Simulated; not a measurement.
## Te_F in LiF (Fm-3m), charge −1

How does the lattice of LiF (Fm-3m) respond to Te_F at charge −1, and which states lie at the filling edge? The model is a cell of 54 host atoms with 1 F taken out and 1 Te put in.

Calculated with an electronic-structure code; plane-wave PAW DFT, PBEsol; relaxation and single points of a defect supercell at fixed charge in a uniform background.

## (1) Starting point

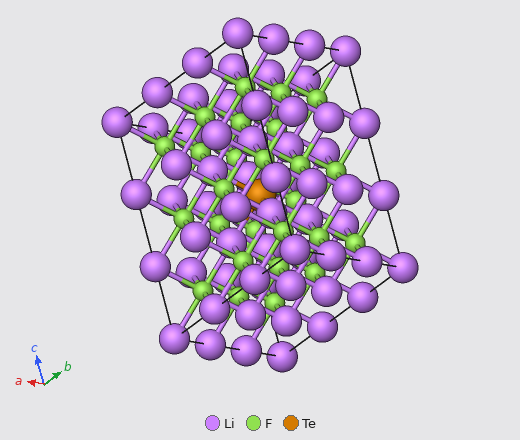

The cell as given, slightly off an axis (lithium purple, fluorine green, tellurium orange). Bonds to atoms that aren't drawn are left out. Some periodic images of atoms are drawn too.

The cell holds 54 atoms: 27 Li, 26 F and 1 Te. Its edges and angles: a = 8.499 Å, b = 8.499 Å, c = 8.499 Å, α = 60.0°, β = 60.0°, γ = 60.0°. It derives from LiF (space group Fm-3m). Nearest the centre at fractional (0.500, 0.500, 0.500): Te28 at 0.00 Å, Li29 at 2.00 Å, Li35 at 2.00 Å, Li51 at 2.00 Å, Li47 at 2.00 Å, Li45 at 2.00 Å, Li33 at 2.00 Å, F12 at 2.83 Å. The cell carries charge −1.

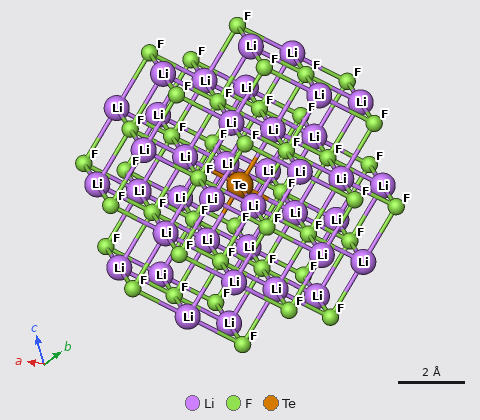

The atoms within 5 Å of the centre.

The host's dielectric constants go in as inputs: 2.09 for the electrons alone, 9.46 with the ions, from a response run on this crystal (DFPT, PBEsol) at that run's own cell.

The cell's shortest repeat is 8.5 Å.

## (2) Relaxing the atoms, PBEsol

Each atom starts 0.05 Å or so off its site in a random direction: a symmetric start keeps its symmetry, and would miss off-centre moves and Jahn–Teller distortions. Forces are taken at one point at (¼, ¼, ¼). The cell holds 1 electron more than the neutral one, with a uniform background that keeps it neutral on the whole.

The input, qm1.relax/input.yaml:

```yaml
crystal:
  lattice:
    - [0.0, 6.00988155, 6.00988155]
    - [6.00988155, 0.0, 6.00988155]
    - [6.00988155, 6.00988155, 0.0]
  atoms:
    - { symbol: Li, position: [0.0, 0.0, 0.0] }
    - { symbol: F, position: [0.16666667, 0.16666667, 0.16666667] }
    - { symbol: Li, position: [0.0, 0.0, 0.33333333] }
    - { symbol: F, position: [0.16666667, 0.16666667, 0.5] }
    - { symbol: Li, position: [0.0, 0.0, 0.66666667] }
    - { symbol: F, position: [0.16666667, 0.16666667, 0.83333333] }
    - { symbol: Li, position: [0.0, 0.33333333, 0.0] }
    - { symbol: F, position: [0.16666667, 0.5, 0.16666667] }
    - { symbol: Li, position: [0.0, 0.33333333, 0.33333333] }
    - { symbol: F, position: [0.16666667, 0.5, 0.5] }
    - { symbol: Li, position: [0.0, 0.33333333, 0.66666667] }
    - { symbol: F, position: [0.16666667, 0.5, 0.83333333] }
    - { symbol: Li, position: [0.0, 0.66666667, 0.0] }
    - { symbol: F, position: [0.16666667, 0.83333333, 0.16666667] }
    - { symbol: Li, position: [0.0, 0.66666667, 0.33333333] }
    - { symbol: F, position: [0.16666667, 0.83333333, 0.5] }
    - { symbol: Li, position: [0.0, 0.66666667, 0.66666667] }
    - { symbol: F, position: [0.16666667, 0.83333333, 0.83333333] }
    - { symbol: Li, position: [0.33333333, 0.0, 0.0] }
    - { symbol: F, position: [0.5, 0.16666667, 0.16666667] }
    - { symbol: Li, position: [0.33333333, 0.0, 0.33333333] }
    - { symbol: F, position: [0.5, 0.16666667, 0.5] }
    - { symbol: Li, position: [0.33333333, 0.0, 0.66666667] }
    - { symbol: F, position: [0.5, 0.16666667, 0.83333333] }
    - { symbol: Li, position: [0.33333333, 0.33333333, 0.0] }
    - { symbol: F, position: [0.5, 0.5, 0.16666667] }
    - { symbol: Li, position: [0.33333333, 0.33333333, 0.33333333] }
    - { symbol: Te, position: [0.5, 0.5, 0.5] }
    - { symbol: Li, position: [0.33333333, 0.33333333, 0.66666667] }
    - { symbol: F, position: [0.5, 0.5, 0.83333333] }
    - { symbol: Li, position: [0.33333333, 0.66666667, 0.0] }
    - { symbol: F, position: [0.5, 0.83333333, 0.16666667] }
    - { symbol: Li, position: [0.33333333, 0.66666667, 0.33333333] }
    - { symbol: F, position: [0.5, 0.83333333, 0.5] }
    - { symbol: Li, position: [0.33333333, 0.66666667, 0.66666667] }
    - { symbol: F, position: [0.5, 0.83333333, 0.83333333] }
    - { symbol: Li, position: [0.66666667, 0.0, 0.0] }
    - { symbol: F, position: [0.83333333, 0.16666667, 0.16666667] }
    - { symbol: Li, position: [0.66666667, 0.0, 0.33333333] }
    - { symbol: F, position: [0.83333333, 0.16666667, 0.5] }
    - { symbol: Li, position: [0.66666667, 0.0, 0.66666667] }
    - { symbol: F, position: [0.83333333, 0.16666667, 0.83333333] }
    - { symbol: Li, position: [0.66666667, 0.33333333, 0.0] }
    - { symbol: F, position: [0.83333333, 0.5, 0.16666667] }
    - { symbol: Li, position: [0.66666667, 0.33333333, 0.33333333] }
    - { symbol: F, position: [0.83333333, 0.5, 0.5] }
    - { symbol: Li, position: [0.66666667, 0.33333333, 0.66666667] }
    - { symbol: F, position: [0.83333333, 0.5, 0.83333333] }
    - { symbol: Li, position: [0.66666667, 0.66666667, 0.0] }
    - { symbol: F, position: [0.83333333, 0.83333333, 0.16666667] }
    - { symbol: Li, position: [0.66666667, 0.66666667, 0.33333333] }
    - { symbol: F, position: [0.83333333, 0.83333333, 0.5] }
    - { symbol: Li, position: [0.66666667, 0.66666667, 0.66666667] }
    - { symbol: F, position: [0.83333333, 0.83333333, 0.83333333] }
  host:
    repeats: [3, 3, 3]
    atoms:
      - { symbol: Li, position: [0.0, 0.0, 0.0] }
      - { symbol: F, position: [0.5, 0.5, 0.5] }
total_charge: -1
basis:
  ecutwfc: 420
  xc_grid: 2
hamiltonian:
  xc: pbesol
  pseudopotentials: { kind: paw, paw: { folder: soft_1 }, xc_functional: pbe }
kpoints:
  mp_grid: { grid: [1, 1, 1], shift: [0.25, 0.25, 0.25] }
scf:
  occupations: { method: fixed }
  max_iter: 100
output:
  forces: true
  charged_corrections:
    epsilon: 2.09
    static_epsilon: 9.46
    defect_position: [0.5, 0.5, 0.5]
relax:
  f_tol: 0.02
  max_steps: 80
  random_displacement: { amplitude: 0.05, seed: 4285 }
checkpoint:
  write: "../qm1.relax.run"
  compress: false
  write_wavefunctions: true
  write_every: 100000
```

The run is started by

```sh
dft run input.yaml --threads 4 --pin off --max-ram 7536MiB --backend cpu --events-out ev --progress --plain --runs-dir out
```

Numbers of over 12 decimals in the logs are rounded to 6 here.

The log of the run:

```text
[... repeated set-up lines and file paths are left out, and long positions are rounded to six places ...]
Engine: dft, aarch64-unknown-linux-gnu
Pseudopotentials: kind: paw
Pseudopotential: Li, paw, valence charge 3, recommended cutoff 420 eV (normal), soft_1/Li.paw
Pseudopotential: F, paw, valence charge 7, recommended cutoff 420 eV (normal), soft_1/F.paw
Pseudopotential: Te, paw, valence charge 16, recommended cutoff 420 eV (normal), soft_1/Te.paw
Functional definition: PBEsol
  exchange = pbesol_x
  correlation = pbesol_c
Crystal: 54 atoms, lattice volume = 434.138 Å³
Basis set: ecut = 420 eV, 8441 PW (Γ), exchange–correlation on 120×120×120 points (8 copies of the dense FFT grid, shifted against one another)
Bands: 194, of which v1, the nominal top of the filled ones, is band 140 counted from 1 (139 counted from 0)
Symmetry: 1 space group operations
k-points: 1
Non-local potential: Li, projectors of the file, l = 0: 3, l = 1: 2, l = 2: 1
Non-local potential: F, projectors of the file, l = 0: 2, l = 1: 2, l = 2: 1
Non-local potential: Te, projectors of the file, l = 0: 2, l = 1: 2, l = 2: 2, l = 3: 1
PAW form: soft (Blöchl's): semilocal exchange-correlation on the pseudo side does not see the compensation charge
PAW frozen core: F, regenerated for the run's functional, and the local potential with it (the file was generated under x = pbe(κ = 0.804, μ = 0.219515), c = pbe(β = 0.066725))
PAW frozen core: Te, regenerated for the run's functional, and the local potential with it (the file was generated under x = pbe(κ = 0.804, μ = 0.219515), c = pbe(β = 0.066725))
PAW one-centre angular grid: Li, 110 points (default); XC on 64 Gauss nodes
PAW one-centre angular grid: F, 110 points (default); XC on 64 Gauss nodes
PAW one-centre angular grid: Te, 590 points (default); XC on 64 Gauss nodes
Initial density: superposition of atomic densities (chi_scale 0.1, normalization cell, long waves 4 % of neutral atoms scaled as one to the charged cell's electrons (reshape's long-wave potential 1.04 eV rms, cloud 1.95 Å wide))
Initial wavefunctions: pseudopotential atomic-orbital guess
Functional: x = pbesol(κ = 0.804, μ = 0.123457), c = pbesol(β = 0.046)
SCF iter   1: F=—  HF=-33286.230121 eV  |F-HF|=—  |Δ(HF+E_count)|=         —  Δρ=1.06e-1  dr2=8.50e1  ethr=3.10e-3  ⟨swp⟩=7.0  Hψ=674  notcnv=0  defer=51
preconditioner: auto → Resta (q_TF=auto, 2.536 Å⁻¹)  ε∞=3.0  [insulator: Δε(μ)=4.607 eV  Ē_g=18.452 eV  n_scr=112 (ndim 8)  ℏωp=26.2 eV  f_vac=0.000  ε∞_Penn≈3.0]
SCF iter   2: F=—  HF=-33263.321599 eV  |F-HF|=—  |Δ(HF+E_count)|=    2.29e1  Δρ=4.73e-2  dr2=1.72e1  ethr=3.10e-3  ⟨swp⟩=4.0  Hψ=330  notcnv=0  defer=50
SCF iter   3: F=—  HF=-33258.051779 eV  |F-HF|=—  |Δ(HF+E_count)|=    5.27e0  Δρ=2.11e-2  dr2=3.33e0  ethr=3.10e-3  ⟨swp⟩=3.0  Hψ=299  notcnv=0  defer=50
SCF iter   4: F=—  HF=-33256.796613 eV  |F-HF|=—  |Δ(HF+E_count)|=    1.26e0  Δρ=5.51e-3  dr2=1.54e-1  ethr=1.19e-3  ⟨swp⟩=4.0  Hψ=333  notcnv=0  defer=52
SCF iter   5: F=—  HF=-33256.786637 eV  |F-HF|=—  |Δ(HF+E_count)|=   9.98e-3  Δρ=2.42e-3  dr2=1.95e-2  ethr=5.51e-5  ⟨swp⟩=3.0  Hψ=288  notcnv=0  defer=52
SCF iter   6: F=—  HF=-33256.786537 eV  |F-HF|=—  |Δ(HF+E_count)|=   9.93e-5  Δρ=1.62e-3  dr2=6.76e-3  ethr=6.95e-6  ⟨swp⟩=2.0  Hψ=312  notcnv=0  defer=52
SCF iter   7: F=—  HF=-33256.784937 eV  |F-HF|=—  |Δ(HF+E_count)|=   1.60e-3  Δρ=2.11e-4  dr2=1.87e-4  ethr=2.41e-6  ⟨swp⟩=2.0  Hψ=263  notcnv=0  defer=52
SCF iter   8: F=—  HF=-33256.785004 eV  |F-HF|=—  |Δ(HF+E_count)|=   6.70e-5  Δρ=6.49e-5  dr2=1.28e-5  ethr=6.69e-8  ⟨swp⟩=2.0  Hψ=230  notcnv=0  defer=52
SCF iter   9: F=-33256.785000 eV  HF=-33256.785003 eV  |F-HF|=2.72e-6  |Δ(HF+E_count)|=   7.56e-7  Δρ=3.80e-5  dr2=3.58e-6  ethr=3.57e-9  ⟨swp⟩=4.0  Hψ=521  notcnv=0
SCF 1 converged in 9 iterations: F = -33256.785000 eV  dr2 = 3.58e-6
  greatest PAW one-centre occupation: 1.001 electrons in one spin orbital (limit 2), on the Li atom at site 32 (counted from 0), in its partial waves of l = 0
relax step   1: F+E_penalty+E_count = -33256.78500024 eV  Δ(F+E_penalty+E_count) = +0.000e0 eV  max|allowed force component| = 6.183e0 eV/Å  Δτ_max = 0.0000 Å  (9 SCF iters, dr2 threshold 1.00e-5 eV, accepted)
[... the SCF cycles and remarks between the steps are left out from here to the last step ...]
relax step   2: F+E_penalty+E_count = -33261.28105714 eV  Δ(F+E_penalty+E_count) = -4.496e0 eV  max|allowed force component| = 2.679e0 eV/Å  Δτ_max = 0.1755 Å  (6 SCF iters, dr2 threshold 1.00e-4 eV, accepted)
relax step   3: F+E_penalty+E_count = -33262.84770883 eV  Δ(F+E_penalty+E_count) = -1.567e0 eV  max|allowed force component| = 1.987e-1 eV/Å  Δτ_max = 0.2000 Å  (6 SCF iters, dr2 threshold 1.00e-4 eV, accepted)
relax step   4: F+E_penalty+E_count = -33262.90892441 eV  Δ(F+E_penalty+E_count) = -6.122e-2 eV  max|allowed force component| = 1.132e-1 eV/Å  Δτ_max = 0.2000 Å  (7 SCF iters, dr2 threshold 2.47e-6 eV, accepted)
relax step   5: F+E_penalty+E_count = -33262.95567111 eV  Δ(F+E_penalty+E_count) = -4.675e-2 eV  max|allowed force component| = 5.832e-2 eV/Å  Δτ_max = 0.2000 Å  (8 SCF iters, dr2 threshold 8.00e-7 eV, accepted)
relax step   6: F+E_penalty+E_count = -33262.98810470 eV  Δ(F+E_penalty+E_count) = -3.243e-2 eV  max|allowed force component| = 5.736e-2 eV/Å  Δτ_max = 0.2000 Å  (8 SCF iters, dr2 threshold 9.03e-7 eV, accepted)
relax step   7: F+E_penalty+E_count = -33262.98928571 eV  Δ(F+E_penalty+E_count) = -1.181e-3 eV  max|allowed force component| = 6.561e-2 eV/Å  Δτ_max = 0.0626 Å  (6 SCF iters, dr2 threshold 8.74e-7 eV, accepted)
relax step   8: F+E_penalty+E_count = -33263.00156433 eV  Δ(F+E_penalty+E_count) = -1.228e-2 eV  max|allowed force component| = 1.673e-2 eV/Å  Δτ_max = 0.1404 Å  (6 SCF iters, dr2 threshold 4.16e-6 eV, accepted)
relax step   9: F+E_penalty+E_count = -33263.00156479 eV  Δ(F+E_penalty+E_count) = -4.554e-7 eV  max|allowed force component| = 1.699e-2 eV/Å  Δτ_max = 0.0000 Å  (3 SCF iters, accepted)
relax step  10: F+E_penalty+E_count = -33263.00137738 eV  Δ(F+E_penalty+E_count) = +1.874e-4 eV  max|allowed force component| = 3.970e-2 eV/Å  Δτ_max = 0.0795 Å  (8 SCF iters, rejected (line search))
relax step  11: F+E_penalty+E_count = -33263.00267073 eV  Δ(F+E_penalty+E_count) = -1.106e-3 eV  max|allowed force component| = 2.055e-2 eV/Å  Δτ_max = 0.0392 Å  (7 SCF iters, accepted)
relax step  12: F+E_penalty+E_count = -33263.00233397 eV  Δ(F+E_penalty+E_count) = +3.368e-4 eV  max|allowed force component| = 5.246e-2 eV/Å  Δτ_max = 0.0317 Å  (6 SCF iters, dr2 threshold 4.22e-7 eV, rejected (line search))
SCF iter   1: F=—  HF=-33263.002768 eV  |F-HF|=—  |Δ(HF+E_count)|=         —  Δρ=1.28e-3  dr2=5.18e-3  ethr=2.79e-5  ⟨swp⟩=5.0  Hψ=364  notcnv=0  defer=52
SCF iter   2: F=—  HF=-33263.002358 eV  |F-HF|=—  |Δ(HF+E_count)|=   4.11e-4  Δρ=5.83e-4  dr2=7.14e-4  ethr=1.85e-6  ⟨swp⟩=2.0  Hψ=315  notcnv=0  defer=52
SCF iter   3: F=—  HF=-33263.002584 eV  |F-HF|=—  |Δ(HF+E_count)|=   2.26e-4  Δρ=1.64e-4  dr2=6.21e-5  ethr=2.55e-7  ⟨swp⟩=2.0  Hψ=264  notcnv=0  defer=49
SCF iter   4: F=—  HF=-33263.003158 eV  |F-HF|=—  |Δ(HF+E_count)|=   5.74e-4  Δρ=9.68e-5  dr2=2.17e-5  ethr=2.22e-8  ⟨swp⟩=2.0  Hψ=267  notcnv=0  defer=46
SCF iter   5: F=—  HF=-33263.003152 eV  |F-HF|=—  |Δ(HF+E_count)|=   5.81e-6  Δρ=1.13e-5  dr2=3.79e-7  ethr=7.74e-9  ⟨swp⟩=2.0  Hψ=250  notcnv=0  defer=46
SCF iter   6: F=-33263.003153 eV  HF=-33263.003153 eV  |F-HF|=6.18e-10  |Δ(HF+E_count)|=   3.14e-7  Δρ=2.63e-6  dr2=1.92e-8  ethr=3.57e-11  ⟨swp⟩=4.0  Hψ=591  notcnv=0
SCF 13 converged in 6 iterations: F = -33263.003153 eV  dr2 = 1.92e-8
relax step  13: F+E_penalty+E_count = -33263.00315254 eV  Δ(F+E_penalty+E_count) = -4.818e-4 eV  max|allowed force component| = 4.520e-3 eV/Å  Δτ_max = 0.0158 Å  (6 SCF iters, accepted)
NSCF: frozen V_eff on 1 k-points
the band table was solved once a step of the walk had ended and its energy, with any forces and stress, was formed, with the checks that follow a solve (942 applications of the Hamiltonian). They found nothing against the state; [...]
SCF converged after 6 iterations
Free energy (F): -33263.003153 eV
Harris-Foulkes:  -33263.003153 eV  (|F-HF|=6.18e-10)
Internal energy: -33263.003153 eV  (E = F + TS)
E sigma→0 (E₀):  -33263.003153 eV
Fermi energy:    6.301401 eV
--- Per-component energies (eV) ---
  E_band       = -3191.671587
  E_kinetic    = 5845.118383
  E_local      = -18140.367716  (includes V_loc(G=0)·N_el)
  E_nonlocal   = 1836.538229
  E_hartree    = 6521.961741
  E_xc         = -2380.325267
  E_vxc        = -3020.919714  (∫ρ·V_xc dr)
  E_paw        = -10372.622690  (= ΣΔE_a)
  E_vpaw       = -2755.994624  (= ΣTr[D̂ρ^β])
  E_aug_tail   = 0.025386  (compensation charges beyond the density's cutoff)
  E_ewald      = -16574.809538
  E_core_change = 1.478320  (= ΣΔE_core)
  E_smearing   = -0.000000  (= −TS)
  E_closure    = -0.000000  (closes the sum)
  E_deformation_potential = -16.627675  (in the stress; not in F)
  Σ components = -33263.003153   (vs F -33263.003153, Δ=0.00e0)
--- Forces (eV/Å), atoms counted from 1 ---
  atom   1  Li    -0.00025252    -0.00044700    -0.00023046
  atom   2  F     -0.00024448     0.00002199    -0.00035875
  [... 7 atoms left out ...]
  atom  10  F      0.00053937     0.00060754     0.00121170
  [... 13 atoms left out ...]
  atom  24  F      0.00015312    -0.00075344    -0.00121059
  [... 3 atoms left out ...]
  atom  28  Te     0.00064882     0.00451992     0.00069000
  atom  29  Li     0.00092371     0.00054005     0.00032271
  [... 2 atoms left out ...]
  atom  32  F      0.00068769    -0.00056410     0.00048478
  atom  33  Li    -0.00023728     0.00101470     0.00014940
  [... 1 atom left out ...]
  atom  35  Li     0.00012491     0.00028501    -0.00199075
  [... 9 atoms left out ...]
  atom  45  Li     0.00036588     0.00190703    -0.00319511
  [... 1 atom left out ...]
  atom  47  Li     0.00103655     0.00113594     0.00018196
  [... 3 atoms left out ...]
  atom  51  Li     0.00239569    -0.00040508    -0.00010095
  [... 3 atoms left out ...]
  max |Σ_I F_I| component: 4.24e-5 eV/Å
--- Charged-cell corrections in eV (Makov–Payne, q = -1.000 e, ε = 9.460) ---
  F (periodic)     = -33263.003153  (uncorrected; the corrections below are reported, never added to it)
  E_corr1          = +0.290309  (monopole, q²α_M/2εL)
  F Makov-Payne    = -33262.712843  (F + E_corr1; no measured alignment; for a localised charge, not one spread in a band: unchecked)
  no potential alignment in this run, which stands beside a crystal: run the host's input off dft write-host-input, and read the two finished runs by dft place-levels (neither reads a slab, a wire or a sheet, whose cell leaves a vacuum)
--- Band table (eV) ---
  k-point 0: bands = ["-38.7791", "-38.6466", "-38.6393", "-38.6301", [... 186 left out ...] "19.0417", "19.2049", "19.3371", "19.4646"]
--- Relaxed structure (13 steps of the walk, 11 accepted, 0 SCFs on fresh bases) ---
  F+E_penalty+E_count = -33263.00315254 eV   max|allowed force component| = 4.520e-3 eV/Å
  atoms:
    - { symbol: Li, position: [0.004601, 0.004800, -0.007008] }
    - { symbol: F, position: [0.167554, 0.167814, 0.164412] }
    [... 7 atoms left out ...]
    - { symbol: F, position: [0.123633, 0.515188, 0.500620] }
    [... 13 atoms left out ...]
    - { symbol: F, position: [0.499034, 0.158108, 0.846879] }
    [... 3 atoms left out ...]
    - { symbol: Te, position: [0.496917, 0.500664, 0.460036] }
    - { symbol: Li, position: [0.310497, 0.310618, 0.728816] }
    [... 2 atoms left out ...]
    - { symbol: F, position: [0.513252, 0.865574, 0.140845] }
    - { symbol: Li, position: [0.235016, 0.702607, 0.357991] }
    [... 1 atom left out ...]
    - { symbol: Li, position: [0.328178, 0.679438, 0.680027] }
    [... 9 atoms left out ...]
    - { symbol: Li, position: [0.700697, 0.240149, 0.355535] }
    [... 1 atom left out ...]
    - { symbol: Li, position: [0.678612, 0.328216, 0.678497] }
    [... 3 atoms left out ...]
    - { symbol: Li, position: [0.692983, 0.691935, 0.305353] }
    [... 3 atoms left out ...]
```

It took 47 s on 4 threads of Arm Neoverse V1, shared host; peak memory 0.84 GiB.

The steps of the relaxation:

```tsv
step	energy less that of the first step (eV)	largest force component (eV/Å)
1	0.0000	6.1832
2	-4.4961	2.6786
3	-6.0627	0.1987
4	-6.1239	0.1132
5	-6.1707	0.0583
6	-6.2031	0.0574
7	-6.2043	0.0656
8	-6.2166	0.0167
9	-6.2166	0.0170
10	-6.2164	0.0397
11	-6.2177	0.0205
12	-6.2173	0.0525
13	-6.2182	0.0045
```

Relaxation steps 10, 12 were tried and not accepted.

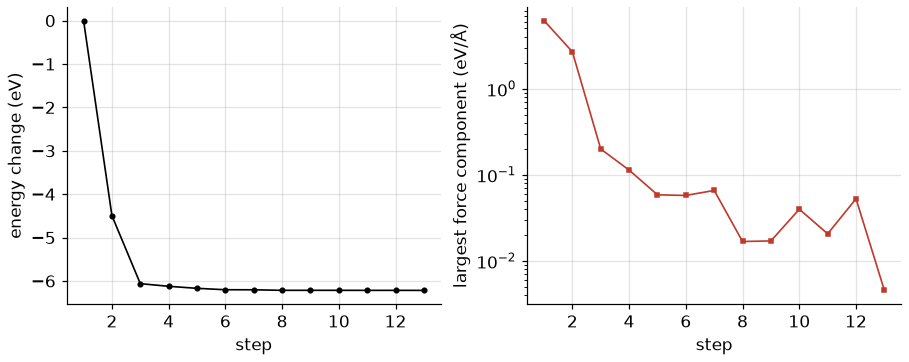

Energy and largest force along the relaxation.

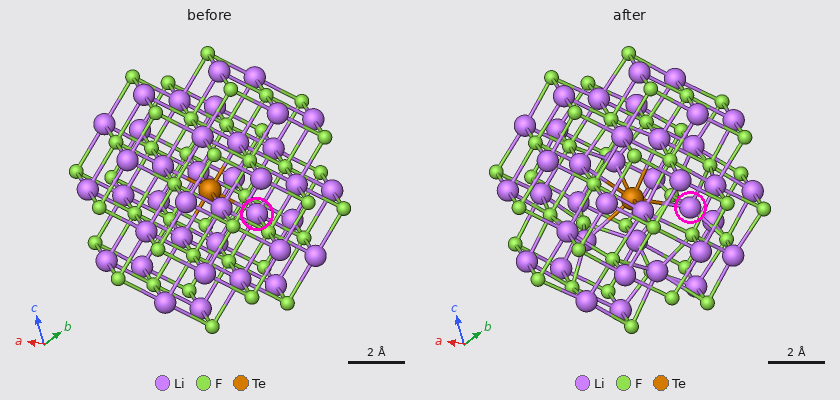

Before and after: the atoms that start within 5 Å of the centre. Li33, which moves most, is ringed if it is among them.

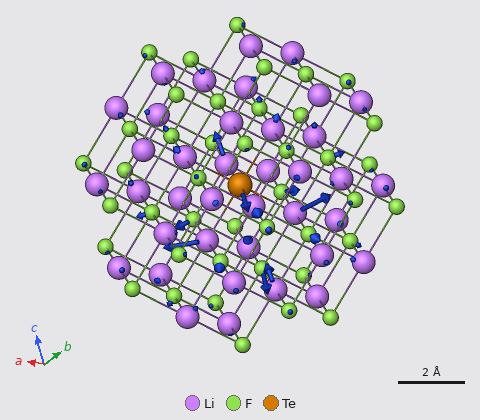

Displacements in the relaxation from the typed sites near the centre, exaggerated, the mean shift taken out; the longest in the cell stands for 0.68 Å.

The atoms that moved most (Å, from the sites as typed, ahead of the random displacement, the mean shift of all atoms taken out):

```tsv
atom	dx	dy	dz	length
Li33	0.364	-0.439	-0.376	0.683
Li45	-0.427	0.341	-0.357	0.653
Li29	0.237	0.240	-0.275	0.435
F26	-0.276	-0.265	-0.043	0.384
Li49	0.170	0.168	-0.264	0.356
Te28	-0.236	-0.255	-0.016	0.348
F10	0.095	-0.251	-0.169	0.317
Li51	-0.016	-0.007	0.309	0.309
```

The largest force component ends at 0.0045 eV/Å, within the tolerance of 0.02 eV/Å. The energy fell by 6.22 eV, counted from the randomly displaced start.

Neighbours of Te28 at the end:

```tsv
atom	distance (Å)
Li33	2.297
Li45	2.299
Li51	2.351
Li29	2.364
Li35	2.417
Li47	2.421
Li49	2.851
F26	2.868
```

(Part 1 of 2 ends here.)

[Logs are printed without paths, hosts, clocks, repeated set-up lines and the standing remarks that a program may print on its own settings, such as how far it seeks lower states.]

[Hosts, paths, dates, database ids (printed as entryN), source tags and the programs' standing remarks are cut or masked in the printed files.]

[A defect's name tells the site on which it was built; relaxed atoms can leave that site.]

[For some hosts the program warned that the k-mesh of the response run may be too coarse for force constants and the static dielectric constant; such warnings are not shown here.]
